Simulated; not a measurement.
# The hydrogen interstitial H_i (bond centre, by O) in ZnO (P6_3mc) at charge +1, part 2 of 2

One charge state (+1) of a hydrogen interstitial in ZnO (P6_3mc), run in a cell of 72 host atoms with 1 H put in.

Plane-wave PAW DFT, r2SCAN; relaxation and single points of a defect supercell at fixed charge in a uniform background.

So far: Starting point; Relaxing the atoms, r2SCAN.

### 2. Relaxing the atoms, r2SCAN (continued)

Level of this step: plane-wave PAW DFT, r2SCAN; relaxation of all atoms of a defect supercell at fixed charge in a uniform background; PAW set soft_1.

Step by step:

```
step  energy less that of the first step (eV)  largest force component (eV/Å)
   1                                   0.0000                         27.6546
   2                                  -4.3670                         12.9743
   3                                  -6.3254                          7.6650
   4                                  -7.6262                          1.9023
   5                                  -7.8645                          0.7333
   6                                  -7.9087                          0.3147
   7                                  -7.9328                          0.2784
   8                                  -7.9354                          0.5126
   9                                  -7.9441                          0.0884
  10                                  -7.9462                          0.1265
  11                                  -7.9472                          0.0632
  12                                  -7.9474                          0.0170
  13                                  -7.9474                          0.0169
```

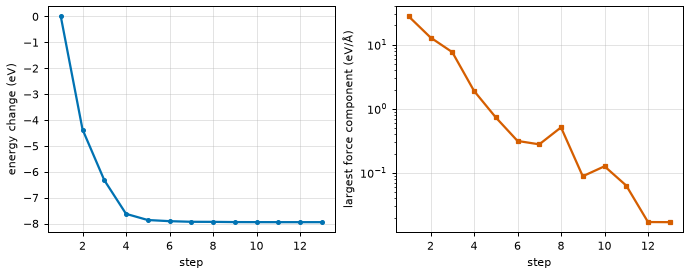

Energy and largest force along the relaxation.

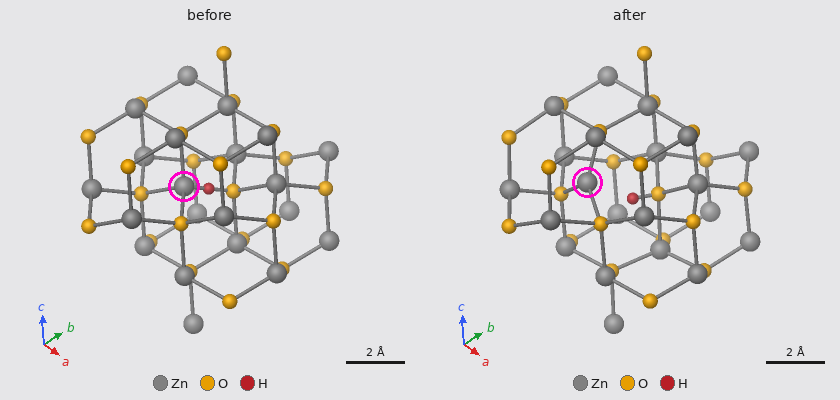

Before and after: the atoms that start within 5 Å of the centre. Zn30, which moves most, is ringed if it is among them.

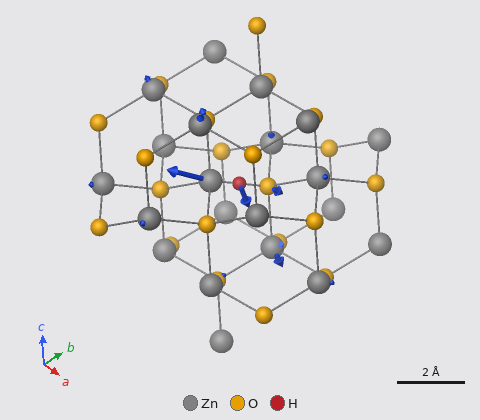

Displacements in the relaxation from the typed sites near the centre, exaggerated, the mean shift taken out; the longest in the cell stands for 0.72 Å.

The atoms that moved most (Å, from the sites as typed, ahead of the random displacement, the mean shift of all atoms taken out):

```
atom      dx      dy      dz  length
Zn30   0.007  -0.645   0.319   0.720
 H73  -0.068   0.149  -0.418   0.449
Zn33   0.005   0.101  -0.246   0.266
 O35  -0.014   0.179  -0.137   0.226
 O32   0.003  -0.044   0.121   0.129
Zn29   0.070  -0.024   0.093   0.119
 Zn5  -0.060  -0.025   0.094   0.114
Zn38  -0.086   0.041   0.028   0.100
```

The largest force component ends at 0.0169 eV/Å, within the tolerance of 0.02 eV/Å. The energy fell by 7.95 eV, counted from the randomly displaced start.

Neighbours of H73 at the end:

```
atom  distance (Å)
 O35         0.966
Zn30         2.024
Zn33         2.298
Zn38         2.520
  O3         2.560
Zn62         2.583
 O27         2.655
 O28         2.681
```

### 3. Single point

The relaxed structure is kept and the sampling changed to a 2×2×2 shifted mesh. This run also reports how far each state near the gap is spread.

The sampling is now a 2×2×2 shifted mesh.

Input file qp1.point/input.yaml:

```yaml
crystal:
  checkpoint: "../qp1.relax.run"
  host: checkpoint
total_charge: 1
basis:
  ecutwfc: 500
  xc_grid: 2
hamiltonian:
  xc: r2scan
  pseudopotentials: { kind: paw, paw: { folder: soft_1 } }
kpoints:
  mp_grid: { grid: [2, 2, 2], shift: [0.5, 0.5, 0.5] }
scf:
  occupations: { method: fermi_dirac, width: 0.01 }
  max_iter: 60
output:
  forces: true
  eigenvalues: true
  charged_corrections:
    epsilon: [5.3, 5.3, 5.34]
    static_epsilon: [10.07, 10.07, 10.93]
    defect_position: [0.5, 0.333333, 0.470078]
  eigenstates: { localisation: true }
  populations: true
  band_densities: [{ bands: [v1, v1] }, { bands: [c1, c1] }]
  write_density: true
  write_potential: true
  volumetric_format: npy
  elf: true
checkpoint:
  read: "../qp1.relax.run"
  write: "../qp1.point.run"
  compress: false
  write_wavefunctions: false
  write_every: 100000
```

Command:

```sh
> dft run input.yaml --threads 8 --pin off --max-ram 15073MiB --backend cpu --events-out ev --progress --plain --runs-dir out
```

Numbers of over 12 decimals in the logs are rounded to 6 here.

Log:

```text
[...]
crystal.checkpoint: the structure is that of <dir>, a `relax` run, at its step 13: its result, under r2scan at a charge of 1 e; 73 atoms read, 0 with a starting moment; crystal.structure_sha256 for this input is
[...]
Crystal: 73 atoms, lattice volume = 850.248 Å³
Basis set: ecut = 500 eV, 21561 PW (Γ), exchange–correlation on 144×144×160 points (8 copies of the dense FFT grid, shifted against one another)
Bands: 397, of which v1, the nominal top of the filled ones, is band 324 counted from 1 (323 counted from 0)
Symmetry: 1 space group operations
[...]
k-points: 4 of 8 (time reversal used)
[...]
SCF iter   7: F=-140241.158049 eV  HF=-140241.158049 eV  |F-HF|=5.01e-8  |Δ(HF+E_count)|=   7.21e-8  Δρ=3.65e-6  dr2=9.86e-8  dr2_τ=4.41e-9  ethr=1.54e-11  ⟨swp⟩=7.0  Hψ=11960  notcnv=0
SCF 1 converged in 7 iterations: F = -140241.158049 eV  dr2 = 9.86e-8
[...]
SCF converged after 7 iterations
Free energy (F): -140241.158049 eV
[...]
Internal energy: -140241.158049 eV  (E = F + TS)
E sigma→0 (E₀):  -140241.158049 eV
Fermi energy:    7.906682 eV
[...]
--- Forces (eV/Å), atoms counted from 1 ---
  atom   1  Zn    -0.01447400     0.00748584     0.01539915
  atom   2  Zn     0.00957692    -0.00407744     0.00066589
  atom   3  O      0.01040751     0.00280195    -0.00440515
  [... 23 atoms left out ...]
  atom  27  O     -0.00664046    -0.00854553    -0.01005325
  atom  28  O      0.00160761     0.00476008    -0.00384247
  [... 1 atom left out ...]
  atom  30  Zn     0.00349676     0.00048231     0.00936191
  [... 1 atom left out ...]
  atom  32  O      0.00599884    -0.01404386     0.00340816
  atom  33  Zn    -0.00682516    -0.00325068    -0.00373815
  [... 1 atom left out ...]
  atom  35  O     -0.01618533    -0.05649123    -0.01437806
  [... 2 atoms left out ...]
  atom  38  Zn     0.00708203    -0.00623779     0.02072202
  [... 23 atoms left out ...]
  atom  62  Zn     0.00846703    -0.00234024     0.01861744
  [... 10 atoms left out ...]
  atom  73  H      0.01016736     0.05889138    -0.00998104
  max |Σ_I F_I| component: 1.16e-3 eV/Å
[...]
F Makov-Payne    = n/a  (the rows are of the electrons' constant alone; dft place-levels tells what screens the charge)
[...]
--- Band table (eV) ---
[...]
[... further k-points left out ...]
--- Löwdin populations: 73 sites ---
  site symbol       q [e]
     0     Zn     10.5108
     1     Zn     10.5138
     2      O      7.2942
  [... 23 atoms left out ...]
    26      O      7.2965
    27      O      7.3105
  [... 1 atom left out ...]
    29     Zn     10.5529
  [... 1 atom left out ...]
    31      O      7.3006
    32     Zn     10.5135
  [... 1 atom left out ...]
    34      O      7.0139
  [... 2 atoms left out ...]
    37     Zn     10.5099
  [... 23 atoms left out ...]
    61     Zn     10.5092
  [... 10 atoms left out ...]
    72      H      0.6744
  spilling = 0.009118 (of n_electrons = 648.000000)
--- Band densities, each state counted as filled ---
  window                                       electrons  max residual (eV)  cut levels
  bands: [v1, v1]                               2.000000             1.9e-9           0
  bands: [c1, c1]                               2.000000             5.7e-5           0
```

Elapsed: 2.1 min, on 8 threads of Arm Neoverse V1, shared host; peak memory 7.6 GiB.

The column dr2 measures how far the density is from self-consistency, as an energy; F and HF (Harris–Foulkes) agree once it is small.

Under r2SCAN at a 2×2×2 shifted mesh the largest force component on this structure is 0.06 eV/Å.

States next to the filling edge at the first k-point, on the run's own zero (eigenstates.tsv). The participation number counts the atoms that a state is spread over, of 73; bands count from 0.

```
spin  band  energy (eV)  occupation  participation  largest share on  share
both   318        6.473        2.00           52.0               O12   0.04
both   319        6.537        2.00           48.3               O43   0.03
both   320        6.546        2.00           52.0               O15   0.04
both   321        6.554        2.00           54.9               O31   0.04
both   322        6.680        2.00           57.9               O51   0.03
both   323        6.763        2.00           54.0               O23   0.03
both   324        9.513        0.00           70.4              Zn30   0.03
both   325       10.317        0.00           53.1              Zn30   0.05
both   326       10.449        0.00           59.7              Zn45   0.03
both   327       10.671        0.00           69.3               O28   0.02
both   328       11.274        0.00           55.9              Zn30   0.03
```

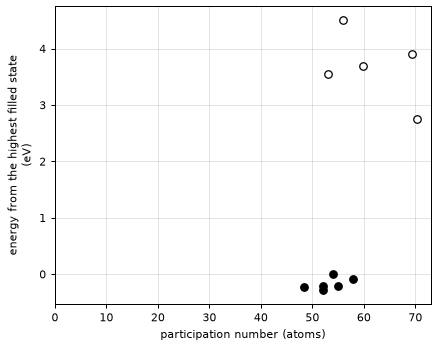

States next to the filling edge at the first k-point: energy against spread. Filled marks are occupied, open marks empty.

Under r2SCAN at the first k-point of a 2×2×2 shifted mesh, the highest filled state is spread over 54 of 73 atoms, and the lowest empty one, 2.75 eV above it, is spread over 70 of 73 atoms.

Valence electrons by atom (Löwdin), nearest atoms first, with the excess over far atoms of the same element, which can also hold differences between inequivalent host sites (the log counts sites from 0):

```
atom  distance from the centre (Å)  electrons  excess
 H73                          0.45      0.674       -
 O35                          1.20      7.014  -0.297
Zn30                          1.70     10.553   0.038
  O3                          2.50      7.294  -0.017
 O27                          2.51      7.296  -0.015
Zn62                          2.55     10.509  -0.005
Zn38                          2.58     10.510  -0.005
 O32                          2.60      7.301  -0.011
```

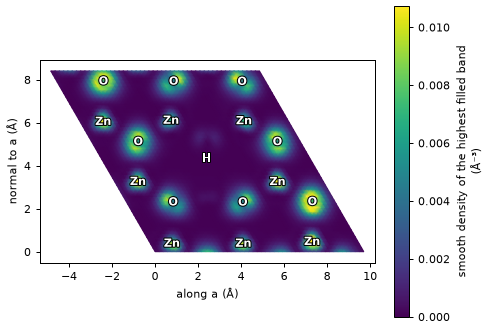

Smooth density of the highest filled band in the ab plane at fractional z = 0.470, through the centre, with atoms of O and Zn and H within 0.45 Å of it.

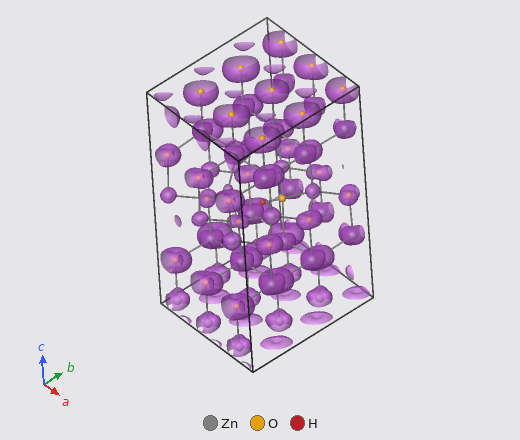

Surface of smooth density of the highest filled band = 0.0082 Å⁻³, which holds about 70 % of the integral of its size.

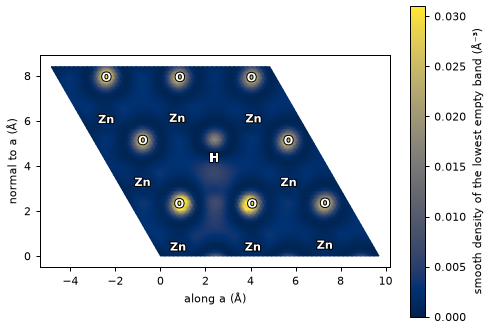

Smooth density of the lowest empty band in the ab plane at fractional z = 0.470, through the centre, with atoms of O and Zn and H within 0.45 Å of it.

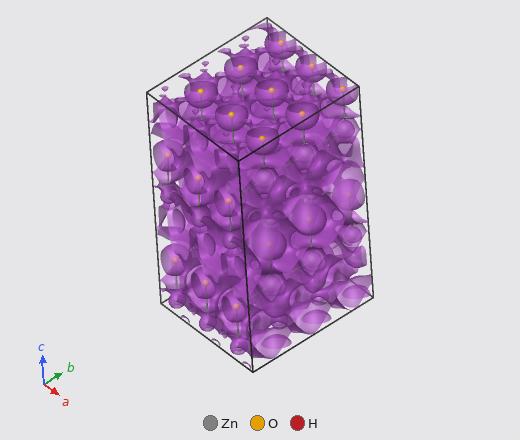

Surface of smooth density of the lowest empty band = 0.0019 Å⁻³, which holds about 70 % of the integral of its size.

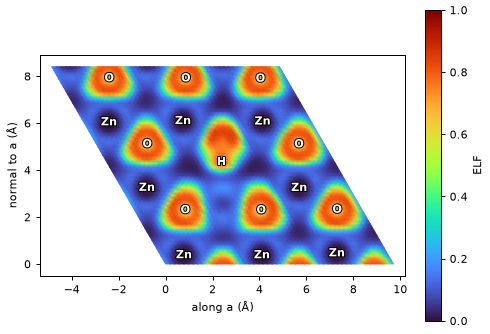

ELF in the ab plane at fractional z = 0.470, through the centre, with atoms of O and Zn and H within 0.45 Å of it. It is the smooth field of the valence electrons, not physical close to the nuclei.

From the caveats of place-levels on the r2SCAN run of this state at a 2×2×2 shifted mesh, each cut to its opening words:

- charge +1: it parts from the run at its places by a charge that spreads by about 3.3 Å along one vector (1.5 Å or more is wide), by its potential at epsilon [5.3, 5.3, [...]

### 4. Summary of results

```
charge                                                                 : +1
total moment                                                           : none, the run has no spin polarisation
energy gained in the first finished relaxation of this state as set up : 7.95 eV, from the start as set up
largest displacement from the places given at the start                : 0.72 Å
neighbours of H73                                                      : O 0.97, Zn 2.02, Zn 2.30, Zn 2.52, O 2.56, Zn 2.58 Å
highest filled state at the first k-point                              : spread over 54 of 73 atoms
lowest empty state at the first k-point                                : 2.75 eV above it, spread over 70 of 73 atoms
```

At charge +1 the cell relaxes by 7.95 eV from its start (a figure that depends in part on that start) in its first finished relaxation; after the last one (r2SCAN) atoms stand up to 0.72 Å from the places given at the start; at the first k-point the highest filled state is spread over 54 of 73 atoms and the lowest empty one lies 2.75 eV above it. place-levels (r2SCAN) holds charge +1 at 0 μB, and puts (+1/0) at 1.26 eV (with band filling) above the valence top, with a gap of 1.23 eV. The energy fell by 7.947 eV from the randomly displaced start; against the sites as typed, Zn30 ends farthest off, by 0.72 Å, once the mean shift is taken out. Against a neutral run at the same places, place-levels reads the difference in charge as wide (3.34 Å where it is widest against the cell, wide from 1.46 Å); the carrier so read can be that of either run. Limits: r2SCAN makes the gap too small and tends to spread out bound carriers.

[Logs are printed without paths, hosts, clocks, repeated set-up lines and the standing remarks that a program may print on its own settings, such as how far it seeks lower states.]

[Hosts, paths, dates, database ids (printed as entryN), source tags and the programs' standing remarks are cut or masked in the printed files.]

[A defect's name tells the site on which it was built; relaxed atoms can leave that site.]

[For some hosts the program warned that the k-mesh of the response run may be too coarse for force constants and the static dielectric constant; such warnings are not shown here.]
